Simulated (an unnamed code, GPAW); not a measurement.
**Polarisability and absorbance of two-dimensional TiSeS (model structure)**

A sheet has no bulk dielectric constant, so the results for TiSeS (model structure) are given per area. The cell was made here by substitution or stacking, whether or not such a phase is known. The cell is first relaxed with the unnamed code.

Calculated with GPAW 26.7.0; DFT, PBE, plane-wave PAW (GPAW data sets), scalar-relativistic, RPA, optical limit.

## 1. The starting structure

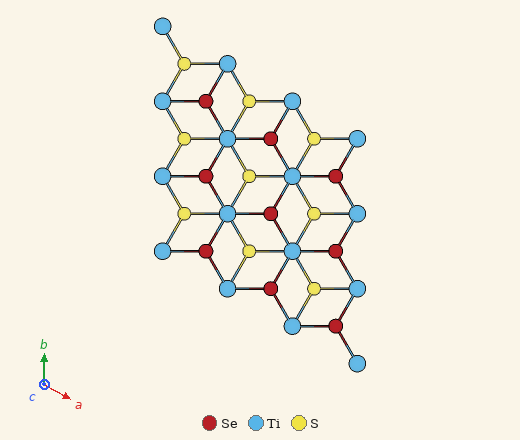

Start, viewed from above; selenium red, titanium blue, sulfur yellow. 3×3×1 cells are drawn. Some periodic images of atoms are drawn too.

The cell holds 3 atoms: 1 Se, 1 Ti and 1 S. Cell: a = 3.551 Å, b = 3.551 Å, c = 29.611 Å, α = 90.0°, β = 90.0°, γ = 120.0°. The S of the upper face replaced by Se in a single layer of TiS2. Vacuum lies along c. The height across the vacuum is the one that the program set for its solve, not the one typed.

## 2. Relaxation

The structure was built or cut out here, so it is relaxed before any spectrum is computed.

This step: DFT, PBE, plane-wave PAW, default files, scalar-relativistic, relaxation (unnamed code).

Input file input.yaml:

```yaml
crystal:
  lattice:
    - [3.5507349665, 2.9e-09, 0.0]
    - [-1.7753674857, 3.0750266816, 0.0]
    - [0.0, 0.0, 18.80316428]
  atoms:
    - { symbol: Se, position: [0.6666666667, 0.3333333333, 0.57725939] }
    - { symbol: Ti, position: [0.0, 0.0, 0.50009571] }
    - { symbol: S, position: [0.3333333333, 0.6666666667, 0.42274061] }
  periodic: [true, true, false]
kpoints:
  mp_grid: { grid: [7, 7, 1] }
scf:
  occupations: { method: fermi_dirac, width: 0.05 }
hamiltonian:
  xc: pbe
output:
  forces: true
  stress: true
relax:
  f_tol: 0.02
  max_steps: 50
  cell: {}
```

Launch:

```
> dft run input.yaml --threads 1 --pin off --max-ram 4096MiB --backend cpu --events-out ev --progress --plain --runs-dir out
```

Numbers of over 12 decimals in the logs are rounded to 6 here.

Log:

```text
Warning: crystal.periodic: the lattice vector that does not repeat stood 0.000° off the slab's normal, 18.803 Å along it as the deck builds it. The run solves the slab on a vector along the normal, 29.611 Å long, with every atom where it was (on the deck's vector they left 15.90 Å outside them, and the widest stretch free of ions among them is 1.45 Å). A fractional position that the run reports is one of the run's ce [...]
crystal.periodic: the lattice vector that does not repeat stood 0.000° off the slab's normal, 18.803 Å along it as the deck builds it. The run solves the slab on a vector along the normal, 29.611 Å long, with every atom where it was (on the deck's vector they left 15.90 Å outside them, and the widest stretch free of ions among them is 1.45 Å). A fractional position that the run reports is one of the run's cell, which [...]
Engine: dft, aarch64-unknown-linux-gnu
Pseudopotentials: kind: paw
Pseudopotential: Se, paw, valence charge 16, recommended cutoff 420 eV (normal), Se.paw
Pseudopotential: Ti, paw, valence charge 12, recommended cutoff 420 eV (normal), Ti.paw
Pseudopotential: S, paw, valence charge 6, recommended cutoff 420 eV (normal), S.paw
Functional definition: PBE
  parameter kappa = 0.804
  parameter beta = 0.066725
  exchange = pbe_x(kappa = kappa, mu = beta*pi^2/3)
  correlation = pbe_c(beta = beta)
Crystal: 3 atoms, lattice volume = 323.310 Å³
Basis set: ecut = 420 eV, 6273 PW (Γ), exchange–correlation on 48×48×400 points (8 copies of the dense FFT grid, shifted against one another)
Bands: 21, of which v1, the nominal top of the filled ones, is band 17 counted from 1 (16 counted from 0)
Symmetry: 6 space group operations
Space group: P3m1 (ITA 156), of the structure as read, at distance tolerance 6.9e-5 Å
k-points: 8 of 49 (time reversal used)
Non-local potential: Se, projectors of the file, l = 0: 2, l = 1: 2, l = 2: 3, l = 3: 1
Non-local potential: Ti, projectors of the file, l = 0: 3, l = 1: 2, l = 2: 3, l = 3: 1
Non-local potential: S, projectors of the file, l = 0: 2, l = 1: 2, l = 2: 2
PAW form: soft (Blöchl's): semilocal exchange-correlation on the pseudo side does not see the compensation charge
PAW one-centre angular grid: Se, 590 points (default); XC on 64 Gauss nodes
PAW one-centre angular grid: Ti, 590 points (default); XC on 64 Gauss nodes
PAW one-centre angular grid: S, 110 points (default); XC on 64 Gauss nodes
Initial density: superposition of atomic densities (neutral atoms: chi_scale 0, normalization atom), corrected by the library's trained network
Initial wavefunctions: pseudopotential atomic-orbital guess
Functional: x = pbe(κ = 0.804, μ = 0.219515), c = pbe(β = 0.066725)
SCF iter   1: F=—  HF=-8874.300419 eV  |F-HF|=—  |Δ(HF+E_count)|=         —  Δρ=1.42e-3  dr2=4.26e-2  ethr=1.77e-3  ⟨swp⟩=11.5  Hψ=1134  notcnv=0
preconditioner: auto → LDOS  [insulator: Δε(μ)=0.736 eV  Ē_g=6.636 eV  σ=0.050 eV  W_gap=0.57  n_scr=16 (ndim 8)  ℏωp=8.3 eV  f_vac=0.775  D(μ)=1.17/eV (n_scr^D=6)  ε∞_Penn≈2.5  β→1.0]
SCF iter   2: F=—  HF=-8874.299318 eV  |F-HF|=—  |Δ(HF+E_count)|=   1.10e-3  Δρ=1.16e-3  dr2=2.02e-2  ethr=1.25e-4  ⟨swp⟩=3.1  Hψ=369  notcnv=0
SCF iter   3: F=—  HF=-8874.297489 eV  |F-HF|=—  |Δ(HF+E_count)|=   1.83e-3  Δρ=3.17e-4  dr2=1.00e-3  ethr=5.93e-5  ⟨swp⟩=2.8  Hψ=272  notcnv=0
SCF iter   4: F=—  HF=-8874.297403 eV  |F-HF|=—  |Δ(HF+E_count)|=   8.63e-5  Δρ=5.87e-5  dr2=1.25e-5  ethr=2.94e-6  ⟨swp⟩=3.0  Hψ=285  notcnv=0
SCF iter   5: F=—  HF=-8874.297370 eV  |F-HF|=—  |Δ(HF+E_count)|=   3.29e-5  Δρ=1.81e-5  dr2=2.43e-6  ethr=3.67e-8  ⟨swp⟩=3.5  Hψ=338  notcnv=0
SCF iter   6: F=—  HF=-8874.297371 eV  |F-HF|=—  |Δ(HF+E_count)|=   1.00e-6  Δρ=6.13e-6  dr2=1.30e-7  ethr=7.13e-9  ⟨swp⟩=3.1  Hψ=310  notcnv=0
SCF iter   7: F=-8874.297372 eV  HF=-8874.297372 eV  |F-HF|=1.21e-7  |Δ(HF+E_count)|=   3.34e-7  Δρ=1.67e-6  dr2=5.24e-9  ethr=2.94e-10  ⟨swp⟩=6.6  Hψ=751  notcnv=0
SCF 1 converged in 7 iterations: F = -8874.297372 eV  dr2 = 5.24e-9
  greatest PAW one-centre occupation: 1.000 electrons in one spin orbital (limit 2), on the Se atom at site 0 (counted from 0), in its partial waves of l = 2
relax step   1: F+E_penalty+E_count = -8874.29737168 eV  Δ(F+E_penalty+E_count) = +0.000e0 eV  max|allowed force component| = 1.782e0 eV/Å  Δτ_max = 0.0000 Å  P = -1.435 N/m  Ω = 323.310 Å³  fix = [c, alpha, beta]  reactions: c -0.000 N/m  (7 SCF iters, dr2 threshold 1.00e-7 eV, accepted)
Crystal: 3 atoms, lattice volume = 312.362 Å³
Basis set: ecut = 420 eV, 6069 PW (Γ), exchange–correlation on 48×48×400 points (8 copies of the dense FFT grid, shifted against one another)
Initial density: handed on by an earlier stage of this run
Initial wavefunctions: those handed on with the density
iter 1 solved again at ethr=2.43e-4 eV; its pass at ethr=3.10e-3 eV (dr2=8.25e-2 eV) is discarded
SCF iter   1: F=—  HF=-8874.466447 eV  |F-HF|=—  |Δ(HF+E_count)|=         —  Δρ=4.14e-3  dr2=8.25e-2  ethr=2.43e-4  ⟨swp⟩=1.9  Hψ=1334  notcnv=0
preconditioner: auto → LDOS  [insulator: Δε(μ)=0.560 eV  Ē_g=6.724 eV  σ=0.050 eV  W_gap=0.68  n_scr=16 (ndim 8)  ℏωp=8.4 eV  f_vac=0.770  D(μ)=1.12/eV (n_scr^D=6)  ε∞_Penn≈2.6  β→1.0]
SCF iter   2: F=—  HF=-8874.463592 eV  |F-HF|=—  |Δ(HF+E_count)|=   2.86e-3  Δρ=1.72e-3  dr2=3.91e-2  ethr=2.43e-4  ⟨swp⟩=3.4  Hψ=341  notcnv=0
SCF iter   3: F=—  HF=-8874.459194 eV  |F-HF|=—  |Δ(HF+E_count)|=   4.40e-3  Δρ=1.03e-3  dr2=1.36e-2  ethr=1.15e-4  ⟨swp⟩=2.8  Hψ=287  notcnv=0
SCF iter   4: F=—  HF=-8874.458071 eV  |F-HF|=—  |Δ(HF+E_count)|=   1.12e-3  Δρ=2.33e-4  dr2=2.32e-4  ethr=3.99e-5  ⟨swp⟩=2.1  Hψ=246  notcnv=0
SCF iter   5: F=—  HF=-8874.458022 eV  |F-HF|=—  |Δ(HF+E_count)|=   4.85e-5  Δρ=7.69e-5  dr2=4.15e-5  ethr=6.83e-7  ⟨swp⟩=3.2  Hψ=341  notcnv=0
SCF iter   6: F=—  HF=-8874.458027 eV  |F-HF|=—  |Δ(HF+E_count)|=   4.43e-6  Δρ=2.72e-5  dr2=2.07e-6  ethr=1.22e-7  ⟨swp⟩=2.8  Hψ=260  notcnv=0
SCF iter   7: F=-8874.458031 eV  HF=-8874.458031 eV  |F-HF|=5.29e-7  |Δ(HF+E_count)|=   3.95e-6  Δρ=6.97e-6  dr2=1.01e-7  ethr=8.82e-10  ⟨swp⟩=7.2  Hψ=782  notcnv=0
SCF 2 converged in 7 iterations: F = -8874.458031 eV  dr2 = 1.01e-7
relax step   2: F+E_penalty+E_count = -8874.45803136 eV  Δ(F+E_penalty+E_count) = -1.607e-1 eV  max|allowed force component| = 3.001e-1 eV/Å  Δτ_max = 0.0892 Å  P = -1.000 N/m  Ω = 312.362 Å³  energy of the carried Pulay correction = +1.341e-4 eV  fix = [c, alpha, beta]  reactions: c -0.000 N/m  (7 SCF iters, dr2 threshold 3.00e-7 eV, accepted)
Crystal: 3 atoms, lattice volume = 308.895 Å³
Basis set: ecut = 420 eV, 6021 PW (Γ), exchange–correlation on 48×48×400 points (8 copies of the dense FFT grid, shifted against one another)
iter 1 solved again at ethr=9.34e-5 eV; its pass at ethr=3.10e-3 eV (dr2=3.18e-2 eV) is discarded
SCF iter   1: F=—  HF=-8874.465612 eV  |F-HF|=—  |Δ(HF+E_count)|=         —  Δρ=2.00e-3  dr2=3.33e-2  ethr=9.34e-5  ⟨swp⟩=2.0  Hψ=1216  notcnv=0
preconditioner: auto → LDOS  [insulator: Δε(μ)=0.567 eV  Ē_g=6.838 eV  σ=0.050 eV  W_gap=0.68  n_scr=16 (ndim 8)  ℏωp=8.5 eV  f_vac=0.773  D(μ)=1.13/eV (n_scr^D=6)  ε∞_Penn≈2.5  β→1.0]
SCF iter   2: F=—  HF=-8874.467984 eV  |F-HF|=—  |Δ(HF+E_count)|=   2.37e-3  Δρ=2.48e-3  dr2=6.79e-2  ethr=9.34e-5  ⟨swp⟩=2.6  Hψ=273  notcnv=0
SCF iter   3: F=—  HF=-8874.461323 eV  |F-HF|=—  |Δ(HF+E_count)|=   6.66e-3  Δρ=3.76e-4  dr2=6.45e-4  ethr=9.34e-5  ⟨swp⟩=2.9  Hψ=292  notcnv=0
SCF iter   4: F=—  HF=-8874.461155 eV  |F-HF|=—  |Δ(HF+E_count)|=   1.68e-4  Δρ=1.08e-4  dr2=6.05e-5  ethr=1.90e-6  ⟨swp⟩=3.5  Hψ=324  notcnv=0
SCF iter   5: F=—  HF=-8874.461171 eV  |F-HF|=—  |Δ(HF+E_count)|=   1.62e-5  Δρ=3.32e-5  dr2=7.07e-6  ethr=1.78e-7  ⟨swp⟩=3.0  Hψ=269  notcnv=0
SCF iter   6: F=—  HF=-8874.461172 eV  |F-HF|=—  |Δ(HF+E_count)|=   1.52e-6  Δρ=1.40e-5  dr2=8.39e-7  ethr=2.08e-8  ⟨swp⟩=3.0  Hψ=281  notcnv=0
SCF iter   7: F=-8874.461173 eV  HF=-8874.461173 eV  |F-HF|=4.58e-8  |Δ(HF+E_count)|=   9.24e-7  Δρ=3.11e-6  dr2=5.36e-8  ethr=8.82e-10  ⟨swp⟩=6.8  Hψ=721  notcnv=0
SCF 3 converged in 7 iterations: F = -8874.461173 eV  dr2 = 5.36e-8
relax step   3: F+E_penalty+E_count = -8874.46117331 eV  Δ(F+E_penalty+E_count) = -3.142e-3 eV  max|allowed force component| = 2.812e-1 eV/Å  Δτ_max = 0.0364 Å  P = +0.395 N/m  Ω = 308.895 Å³  energy of the carried Pulay correction = +1.775e-4 eV  fix = [c, alpha, beta]  reactions: c +0.000 N/m  (7 SCF iters, dr2 threshold 3.00e-7 eV, accepted)
[...]
relax step   4: F+E_penalty+E_count = -8874.46550496 eV  Δ(F+E_penalty+E_count) = -4.332e-3 eV  max|allowed force component| = 2.383e-2 eV/Å  Δτ_max = 0.0219 Å  P = -0.060 N/m  Ω = 308.781 Å³  energy of the carried Pulay correction = +1.790e-4 eV  fix = [c, alpha, beta]  reactions: c -0.000 N/m  (7 SCF iters, dr2 threshold 3.00e-7 eV, accepted)
[...]
relax step   5: F+E_penalty+E_count = -8874.46554859 eV  Δ(F+E_penalty+E_count) = -4.363e-5 eV  max|allowed force component| = 4.614e-3 eV/Å  Δτ_max = 0.0016 Å  P = -0.005 N/m  Ω = 308.591 Å³  energy of the carried Pulay correction = +1.814e-4 eV  fix = [c, alpha, beta]  reactions: c -0.000 N/m  (5 SCF iters, dr2 threshold 3.55e-8 eV, accepted)
Initial wavefunctions: pseudopotential atomic-orbital guess (no wavefunctions were taken with the density)
iter 1 solved again at ethr=8.27e-7 eV; its pass at ethr=3.10e-3 eV (dr2=2.81e-4 eV) is discarded
SCF iter   1: F=—  HF=-8874.465358 eV  |F-HF|=—  |Δ(HF+E_count)|=         —  Δρ=1.62e-5  dr2=1.21e-7  ethr=8.27e-7  ⟨swp⟩=4.9  Hψ=1744  notcnv=0
eigensolver tolerance schedule: the retry pair's looser diagonalisation over-reported the residual by 2322.54 of it (diagonalisation noise at 1.63 of the residual, at the tolerance the schedule requests for it); recorded, not acted on — ethr = c·dr2/N_el stays at c = 1.0e-1
preconditioner: auto → LDOS  [insulator: Δε(μ)=0.535 eV  Ē_g=6.839 eV  σ=0.050 eV  W_gap=0.68  n_scr=16 (ndim 8)  ℏωp=8.5 eV  f_vac=0.772  D(μ)=1.12/eV (n_scr^D=6)  ε∞_Penn≈2.5  β→1.0]
SCF iter   2: F=—  HF=-8874.465337 eV  |F-HF|=—  |Δ(HF+E_count)|=   2.07e-5  Δρ=5.69e-6  dr2=1.02e-7  ethr=3.56e-10  ⟨swp⟩=4.4  Hψ=507  notcnv=0
SCF iter   3: F=—  HF=-8874.465337 eV  |F-HF|=—  |Δ(HF+E_count)|=   5.48e-8  Δρ=2.27e-6  dr2=1.38e-8  ethr=3.00e-10  ⟨swp⟩=2.6  Hψ=331  notcnv=0
SCF iter   4: F=—  HF=-8874.465337 eV  |F-HF|=—  |Δ(HF+E_count)|=   1.29e-8  Δρ=4.90e-7  dr2=9.53e-10  ethr=4.07e-11  ⟨swp⟩=4.0  Hψ=427  notcnv=0
SCF iter   5: F=—  HF=-8874.465337 eV  |F-HF|=—  |Δ(HF+E_count)|=  1.67e-10  Δρ=1.65e-7  dr2=3.26e-10  ethr=2.80e-12  ⟨swp⟩=3.0  Hψ=326  notcnv=0
SCF iter   6: F=-8874.465337 eV  HF=-8874.465337 eV  |F-HF|=4.84e-10  |Δ(HF+E_count)|=  4.33e-10  Δρ=4.80e-8  dr2=5.83e-12  ethr=1.00e-12  ⟨swp⟩=8.1  Hψ=1077  notcnv=0
SCF 6 converged in 6 iterations: F = -8874.465337 eV  dr2 = 5.83e-12
relax step   6: F+E_penalty+E_count = -8874.46533705 eV  Δ(F+E_penalty+E_count) = +2.115e-4 eV  max|allowed force component| = 4.718e-3 eV/Å  Δτ_max = 0.0000 Å  P = -0.003 N/m  Ω = 308.591 Å³  fix = [c, alpha, beta]  reactions: c -0.000 N/m  stress off target by 2.60e-3 N/m on what of the cell is left free  SCF on the basis re-selected at this cell (its energy is not comparable with the rows above)  (6 SCF iters)
basis re-selected at this cell: Δ(F+E_penalty+E_count) = +2.115e-4 eV, ΔP = +0.002 N/m vs the last step (what re-selecting the basis moved, of the pressure what is left beyond the Pulay correction that the steps carried, after the strain that the cell walked since its last selection, with what the two solves' SCF thresholds leave and, on support functions, any second-order correction that the steps lacked; it is no m [...]
SCF converged after 6 iterations
Free energy (F): -8874.465337 eV
Harris-Foulkes:  -8874.465337 eV  (|F-HF|=4.84e-10)
Internal energy: -8874.456943 eV  (E = F + TS)
E sigma→0 (E₀):  -8874.461140 eV
Entropy (-TS):   -0.008394 eV (-2.798 meV/atom)
Fermi energy:    -5.441639 eV
--- Per-component energies (eV) ---
  E_band       = -1059.785520
  E_kinetic    = 496.639357
  E_local      = -63519.715941  (includes V_loc(G=0)·N_el)
  E_nonlocal   = -561.087848
  E_hartree    = 31393.698659
  E_xc         = -299.303862
  E_vxc        = -308.173041  (∫ρ·V_xc dr)
  E_paw        = -3557.953740  (= ΣΔE_a)
  E_vpaw       = 45.155051  (= ΣTr[D̂ρ^β])
  E_aug_tail   = -0.000484  (compensation charges beyond the density's cutoff)
  E_ewald      = 27173.266915
  E_smearing   = -0.008394  (= −TS)
  E_closure    = -0.000000  (closes the sum)
  Σ components = -8874.465337   (vs F -8874.465337, Δ=0.00e0)
--- Forces (eV/Å), atoms counted from 1 ---
  atom   1  Se     0.00000000     0.00000000     0.00471842
  atom   2  Ti     0.00000000    -0.00000000    -0.00326789
  atom   3  S     -0.00000000    -0.00000000    -0.00145019
  max |Σ_I F_I| component: 3.40e-7 eV/Å
--- 2D stress c σ (N/m, compression-positive) ---
       -0.002602       0.000000       0.000000
        0.000000      -0.002602       0.000000
        0.000000       0.000000      -0.000000
  P = ½ c Tr σ = -0.0026 N/m
--- Relaxed structure (5 steps of the walk, 5 accepted, 1 SCFs on fresh bases) ---
  F+E_penalty+E_count = -8874.46533705 eV   max|allowed force component| = 4.718e-3 eV/Å   (the final SCF, on the basis selected at the relaxed cell)
  cell:  # Å, volume = 308.5912 Å³
    - [3.468972, 2.7985469458764603e-9, 0]
    - [-1.734486, 3.004218, 0]
    - [0, 0, 29.610884]
  atoms:
    - { symbol: Se, position: [0.666667, 0.333333, 0.369369] }
    - { symbol: Ti, position: [2.0300195617719882e-18, 0, 0.314276] }
    - { symbol: S, position: [0.333333, 0.666667, 0.268928] }
```

Run time: 24 s. Hardware: 1 thread of Arm Neoverse V2, shared host; peak memory 0.45 GiB.

With the open boundary the program solves in a cell lengthened to 29.6 Å along the normal; volumes below are of that cell.

Step by step:

| step | energy less that of the first step (eV) | largest force component (eV/Å) | volume (Å³) |
| --- | --- | --- | --- |
| 1 | 0.0000 | 1.7816 | 323.31 |
| 2 | -0.1607 | 0.3001 | 312.36 |
| 3 | -0.1638 | 0.2812 | 308.89 |
| 4 | -0.1681 | 0.0238 | 308.78 |
| 5 | -0.1682 | 0.0046 | 308.59 |
| 6* | -0.1680 | 0.0047 | 308.59 |

Relaxation steps marked * repeat the geometry before them on a plane-wave basis chosen anew for their cell, so energy and pressure can jump there.

The run keeps the 6 symmetry operations that it works with, so distortions that break them were not tested.

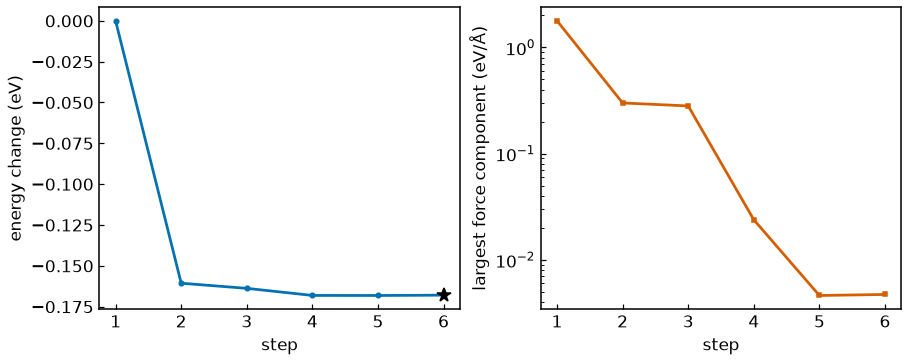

Energy and largest force along the relaxation. Stars mark steps on a basis chosen anew.

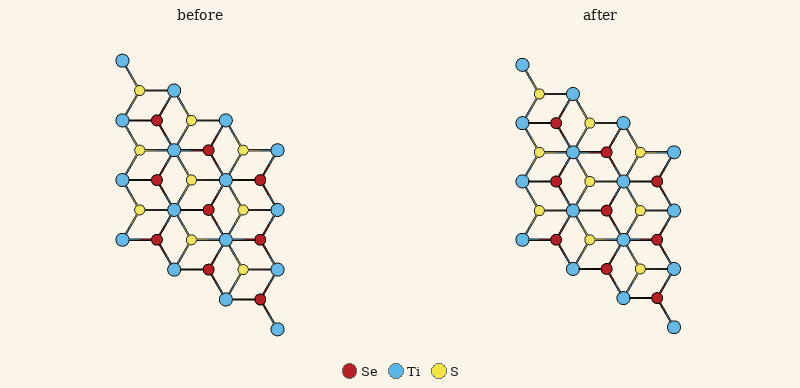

Before and after, at one scale.

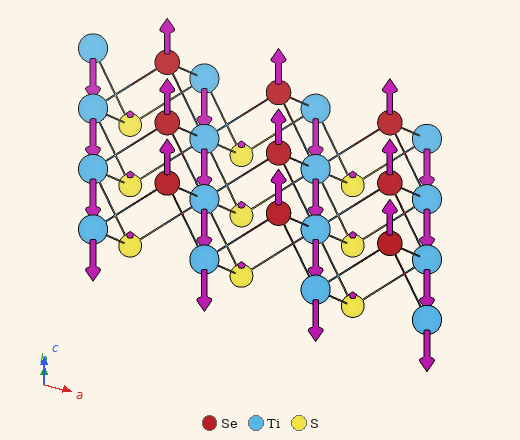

Displacements in the relaxation, exaggerated, measured against the changing cell; the longest in the cell stands for 0.10 Å. 3×3×1 cells are drawn. Some periodic images of atoms are drawn too.

```csv
cell as run,before,after,change
a (Å),3.551,3.469,-2.3 %
b (Å),3.551,3.469,-2.3 %
```

The atoms that moved most (Å, along periodic axes as changes of fractional coordinates times the final cell, across vacuum about the mean position):

```csv
atom,dx,dy,dz,length
Ti2,0.000,0.000,-0.097,0.097
Se1,0.000,0.000,0.083,0.083
S3,0.000,0.000,0.014,0.014
```

Final coordinates:

```xyz
3
Lattice="3.4690 0.0000 0.0000 -1.7345 3.0042 0.0000 0.0000 0.0000 29.6109" Properties=species:S:1:pos:R:3
Se    1.7345    1.0014   10.9374
Ti    0.0000    0.0000    9.3060
S     0.0000    2.0028    7.9632
```

The relaxation ends with a largest force component of 0.0047 eV/Å.

(Part 1 of 2 ends here.)

[Machine, clock and banner lines and Python warnings are left out of the logs.]

[Logs are printed without paths, hosts, clocks, repeated set-up lines and the standing remarks that a program may print on its own settings, such as how far it seeks lower states.]

[Hosts, paths, dates, database ids (printed as entryN), source tags and the programs' standing remarks are cut or masked in the printed files.]
